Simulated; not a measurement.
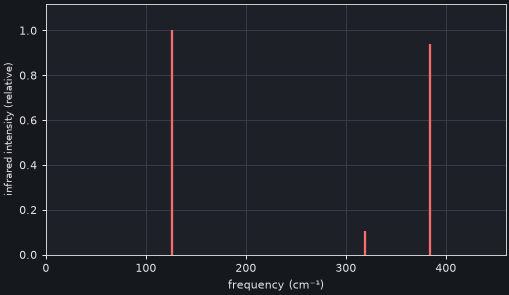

The picture above shows the infrared spectrum of the zone-centre phonons for BaLiF₃, space group Pm-3m (No. 221). The spectrum is scaled to its strongest line. These are zero-field (TO) frequencies; inactive modes don't show.

Structure:
```
CELL_PARAMETERS angstrom
3.95832 0.00000 0.00000
0.00000 3.95832 0.00000
0.00000 0.00000 3.95832
ATOMIC_POSITIONS crystal
Ba 0.00000 0.00000 0.00000
Li 0.50000 0.50000 0.50000
F 0.00000 0.50000 0.50000
F 0.50000 0.50000 0.00000
F 0.50000 0.00000 0.50000
```

Calculation: perturbation theory at the zone centre of a relaxed insulator, optical modes (intensities summed over a level), dielectric tensors and Born charges, a negative frequency is imaginary, spin-unpolarised plane waves. Level: PBEsol.

- periodic directions: 3
- potentials: PAW
- wave cutoff: 420 eV
- k mesh: 6×6×6

### Which are the strongest infrared lines?

The strongest infrared line is at 126.2 cm⁻¹, followed by 383.9 (94 % of it) and 319.1 (11 % of it).

The PBEsol phonon run behind this took 14 s (wall time) on 4 threads of Intel Xeon 6975P-C (Granite Rapids), with a peak memory of 0.79 GiB. The command was `dft run input.yaml --threads 4 --pin off --max-ram 5529MiB --backend cpu --events-out ev --progress --plain --runs-dir out`. The host was shared, and the program was a development build.
